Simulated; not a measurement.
# C₉H₁₇HfNO₂: one molecule under many settings, part 2 of 2

Gaussian basis; the settings change from run to run. The steps go on from the part before.

### 8 SPW92/def2-mTZVP

Options: coordinates scaled by 1.05, a point charge of -1.00 e beside it, the search for lower states set to light.

Input file in.yaml:

```yaml
crystal:
  periodic: [false, false, false]
  atoms:
    - {symbol: C, position_ang: [-1.921881, -2.465459, 0.865235]}
    - {symbol: C, position_ang: [-2.619173, -1.037004, 0.713482]}
    - {symbol: C, position_ang: [-1.840376, -0.026606, -0.205026]}
    - {symbol: C, position_ang: [-1.131430, -0.336123, -1.469763]}
    - {symbol: C, position_ang: [-0.590899, 0.928446, -2.032361]}
    - {symbol: C, position_ang: [-0.972321, 2.031785, -1.120627]}
    - {symbol: C, position_ang: [-1.727717, 1.442111, 0.006913]}
    - {symbol: Hf, position_ang: [0.776311, 0.512157, 0.163063]}
    - {symbol: N, position_ang: [0.330965, 0.372904, 2.273820]}
    - {symbol: O, position_ang: [1.796846, -1.195363, -0.257432]}
    - {symbol: C, position_ang: [2.086785, -2.558400, -0.657259]}
    - {symbol: O, position_ang: [2.175029, 1.971538, -0.036803]}
    - {symbol: C, position_ang: [2.880949, 3.218875, -0.253191]}
    - {symbol: H, position_ang: [-2.552329, -3.157627, 1.527421]}
    - {symbol: H, position_ang: [-0.884404, -2.358013, 1.343004]}
    - {symbol: H, position_ang: [-1.795842, -2.982263, -0.151156]}
    - {symbol: H, position_ang: [-3.680741, -1.171627, 0.287715]}
    - {symbol: H, position_ang: [-2.756808, -0.563399, 1.750911]}
    - {symbol: H, position_ang: [-1.004509, -1.366285, -1.927480]}
    - {symbol: H, position_ang: [0.014234, 1.028149, -2.987376]}
    - {symbol: H, position_ang: [-0.699719, 3.125798, -1.245137]}
    - {symbol: H, position_ang: [-2.149382, 2.011135, 0.893858]}
    - {symbol: H, position_ang: [-0.586787, 0.511415, 2.780733]}
    - {symbol: H, position_ang: [1.087508, 0.184709, 2.994750]}
    - {symbol: H, position_ang: [1.339553, -2.933774, -1.452120]}
    - {symbol: H, position_ang: [3.145107, -2.637123, -1.104568]}
    - {symbol: H, position_ang: [2.028613, -3.274575, 0.243448]}
    - {symbol: H, position_ang: [3.028529, 3.786802, 0.738227]}
    - {symbol: H, position_ang: [3.920930, 3.027014, -0.709551]}
    - {symbol: H, position_ang: [2.302928, 3.910793, -0.972742]}
basis:
  gaussian: {orbitals: def2-mTZVP, point_charges: [{charge: -1.00, position_ang: [8.185, 0.861, -0.627]}]}
hamiltonian: {xc: {name: SPW92}}
scf: {lower_state_search: light}
output: {forces: true}
```

Command:

```sh
> dft run in.yaml --threads 11 --pin off --events-out ev --progress --plain --max-ram 110592MiB --backend cuda --devices 0, --max-vram 75GiB
```

Standard output, cut to the lines that bear on the results:

```text
Functional definition: SPW92
  name "SPW92"
  cite "Dirac, Proc. Camb. Phil. Soc. 26, 376 (1930) doi:10.1017/S0305004100016108"
  cite "Slater, Phys. Rev. 81, 385 (1951) doi:10.1103/PhysRev.81.385"
  cite "Perdew & Wang, Phys. Rev. B 45, 13244 (1992) doi:10.1103/PhysRevB.45.13244"
[...]
3174 factors; their error is unknown
[...]
mean field -16374.52844370 eV, -601.7528212518 hartree, gradient 2.9e-5 eV, S^2 0.000000; 0 other end points of the search recorded, 0 dependent functions left out
[...]
reference -16374.52851501 eV, -601.7528238726 hartree; 53, 53 occupied and 272, 272 virtual orbitals, 3174 factors
Total energy: -16374.52851501 eV, -601.7528238726 hartree
Atom 0 at    -1.921881    -2.465459     0.865235 Å, force    -0.193029     0.568490    -0.084200 eV/Å
Atom 1 at    -2.619173    -1.037004     0.713482 Å, force     0.574180    -0.016067    -0.388380 eV/Å
[...]
Atom 20 at    -0.699719     3.125798    -1.245137 Å, force    -0.275503    -1.285885     0.163749 eV/Å
Atom 21 at    -2.149382     2.011135     0.893858 Å, force     0.513038    -0.667879    -1.007282 eV/Å
Atom 22 at    -0.586787     0.511415     2.780733 Å, force     1.143437    -0.166972    -0.729852 eV/Å
Atom 23 at     1.087508     0.184709     2.994750 Å, force    -0.951094     0.262439    -0.975606 eV/Å
Atom 24 at     1.339553    -2.933774    -1.452120 Å, force     0.734714     0.499818     0.863026 eV/Å
Atom 25 at     3.145107    -2.637123    -1.104568 Å, force    -1.191941     0.240682     0.551369 eV/Å
Atom 26 at     2.028613    -3.274575     0.243448 Å, force     0.036127     0.883860    -0.929759 eV/Å
Atom 27 at     3.028529     3.786802     0.738227 Å, force    -0.219904    -0.742601    -1.060712 eV/Å
Atom 28 at     3.920930     3.027014    -0.709551 Å, force    -1.224334     0.057251     0.577227 eV/Å
Atom 29 at     2.302928     3.910793    -0.972742 Å, force     0.516746    -0.836404     0.781904 eV/Å
Dipole moment:     0.246810     0.028328    -0.044576 e Å
```

Run time: 1.9 s. Hardware: 1 × H100 with 11 threads of AMD EPYC 7R13, shared host.

Largest force 1.974 eV/Å, dipole 1.21 D.

### 9 r2SCAN0/def2-TZVPD

Set apart from the defaults: atoms shaken by 0.03 Å, a grid of angular degree 47.

Input file in.yaml:

```yaml
crystal:
  periodic: [false, false, false]
  atoms:
    - {symbol: C, position_ang: [-1.831011, -2.354366, 0.825197]}
    - {symbol: C, position_ang: [-2.494664, -1.008146, 0.615243]}
    - {symbol: C, position_ang: [-1.782545, -0.032341, -0.165711]}
    - {symbol: C, position_ang: [-1.133969, -0.313711, -1.433438]}
    - {symbol: C, position_ang: [-0.580542, 0.889562, -1.961386]}
    - {symbol: C, position_ang: [-0.977746, 1.962407, -1.067397]}
    - {symbol: C, position_ang: [-1.625494, 1.393242, -0.009753]}
    - {symbol: Hf, position_ang: [0.732400, 0.467466, 0.189172]}
    - {symbol: N, position_ang: [0.350298, 0.345352, 2.190011]}
    - {symbol: O, position_ang: [1.731732, -1.124590, -0.265265]}
    - {symbol: C, position_ang: [2.026723, -2.426876, -0.646397]}
    - {symbol: O, position_ang: [2.041457, 1.896759, -0.073356]}
    - {symbol: C, position_ang: [2.791403, 3.077760, -0.192955]}
    - {symbol: H, position_ang: [-2.462240, -3.065931, 1.480169]}
    - {symbol: H, position_ang: [-0.819374, -2.288905, 1.273430]}
    - {symbol: H, position_ang: [-1.700815, -2.833881, -0.158629]}
    - {symbol: H, position_ang: [-3.485758, -1.070045, 0.267269]}
    - {symbol: H, position_ang: [-2.570899, -0.528100, 1.670010]}
    - {symbol: H, position_ang: [-0.990927, -1.313721, -1.863954]}
    - {symbol: H, position_ang: [0.013276, 0.971937, -2.900953]}
    - {symbol: H, position_ang: [-0.643986, 2.986702, -1.119407]}
    - {symbol: H, position_ang: [-2.051175, 1.877114, 0.830382]}
    - {symbol: H, position_ang: [-0.565672, 0.475843, 2.659862]}
    - {symbol: H, position_ang: [1.047106, 0.153776, 2.850130]}
    - {symbol: H, position_ang: [1.254546, -2.836015, -1.343682]}
    - {symbol: H, position_ang: [3.000075, -2.520550, -1.046365]}
    - {symbol: H, position_ang: [1.964170, -3.123079, 0.251064]}
    - {symbol: H, position_ang: [2.902917, 3.581218, 0.728736]}
    - {symbol: H, position_ang: [3.689430, 2.871932, -0.694027]}
    - {symbol: H, position_ang: [2.192784, 3.745687, -0.902611]}
basis:
  gaussian: {orbitals: def2-TZVPD, final_grid: {core_spheres: 20, valence_spheres: 16, degree: 47}}
hamiltonian: {xc: {name: r2SCAN0}}
output: {forces: true}
```

Same command.

Standard output, cut to the lines that bear on the results:

```text
Functional definition: r2SCAN0
  name "r2SCAN0"
  cite "Bursch, Neugebauer, Ehlert & Grimme, J. Chem. Phys. 156, 134105 (2022) doi:10.1063/5.0086040"
  cite "Furness, Kaplan, Ning, Perdew & Sun, J. Phys. Chem. Lett. 11, 8208 (2020) doi:10.1021/acs.jpclett.0c02405"
  cite "Furness, Kaplan, Ning, Perdew & Sun, J. Phys. Chem. Lett. 11, 9248 (2020) doi:10.1021/acs.jpclett.0c03077"
  parent r2scan
[...]
3419 factors; their error is unknown
[...]
mean field -16500.60383211 eV, -606.3860063189 hartree, gradient 5.5e-5 eV, S^2 0.000000; 0 other end points of the search recorded, 0 dependent functions left out
[...]
reference -16500.60385497 eV, -606.3860071592 hartree; 53, 53 occupied and 593, 593 virtual orbitals, 3419 factors
Total energy: -16500.60385497 eV, -606.3860071592 hartree
Atom 0 at    -1.831011    -2.354366     0.825197 Å, force    -0.356396    -1.499608     0.061894 eV/Å
[...]
Atom 20 at    -0.643986     2.986702    -1.119407 Å, force    -0.165878    -0.043487    -0.158841 eV/Å
Atom 21 at    -2.051175     1.877114     0.830382 Å, force    -0.137833     0.640312     0.561108 eV/Å
Atom 22 at    -0.565672     0.475843     2.659862 Å, force     1.350480    -0.203586    -0.497777 eV/Å
Atom 23 at     1.047106     0.153776     2.850130 Å, force     0.878778    -0.261932     1.095614 eV/Å
Atom 24 at     1.254546    -2.836015    -1.343682 Å, force     0.691405     0.436152     0.189619 eV/Å
Atom 25 at     3.000075    -2.520550    -1.046365 Å, force     1.011075     0.034328    -0.632632 eV/Å
Atom 26 at     1.964170    -3.123079     0.251064 Å, force     0.194992     0.809093    -0.869368 eV/Å
Atom 27 at     2.902917     3.581218     0.728736 Å, force     0.326546     0.417023     1.039538 eV/Å
Atom 28 at     3.689430     2.871932    -0.694027 Å, force     1.516591    -0.210831    -0.328826 eV/Å
Atom 29 at     2.192784     3.745687    -0.902611 Å, force     0.889173    -0.405369     0.963815 eV/Å
Dipole moment:    -0.132838    -0.058159     0.036847 e Å
```

Wall time 4.3 s (1 × H100 with 11 threads of AMD EPYC 7R13, shared host).

Largest force 4.411 eV/Å, dipole 0.72 D.

### 10 All runs side by side

```
               level  charge  multiplicity               geometry  functions  energy (eV)   time
     PBE0/def2-TZVPD       1             2                relaxed        646   -16486.078  8.5 s
 r2SCAN/ANO-RCC-VTZP       0             1                relaxed        702  -425560.263   12 s
    RPA/ANO-RCC-VTZP       1             2                 shaken        702  -425458.438   32 s
       PBE0/def2-SVP       0             1                 shaken        285   -16471.324  4.3 s
       MP2/def2-SVPD       0             1  relaxed, point charge        417   -16443.826  2.4 s
PBE0-DH/ANO-RCC-VTZP       0             3                relaxed        702  -425520.879  2 min
    SPW92/def2-mTZVP       0             1   scaled, point charge        325   -16374.529  1.9 s
  r2SCAN0/def2-TZVPD       0             1                 shaken        646   -16500.604  4.3 s
```

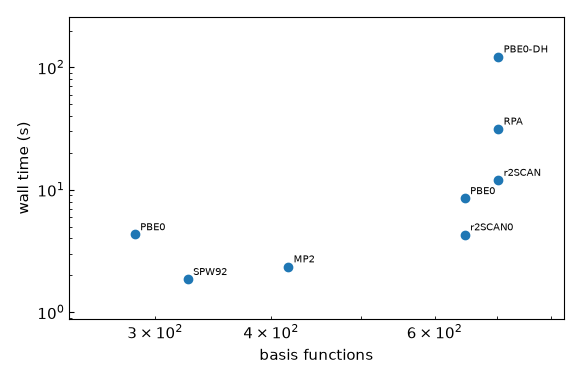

Wall time against the number of basis functions (shared host).

### 11 Results

This closing draws on all 2 parts.

| quantity | value |
| --- | --- |
| runs | 8 |
| quickest | SPW92/def2-mTZVP, 1.9 s |
| slowest | PBE0-DH/ANO-RCC-VTZP, 2 min |

The runs differ in state or geometry as well as level, so their energies can't be set against each other. Run time spans a factor of 66, from SPW92/def2-mTZVP to PBE0-DH/ANO-RCC-VTZP. The jobs differ in tasks and options as well as level.
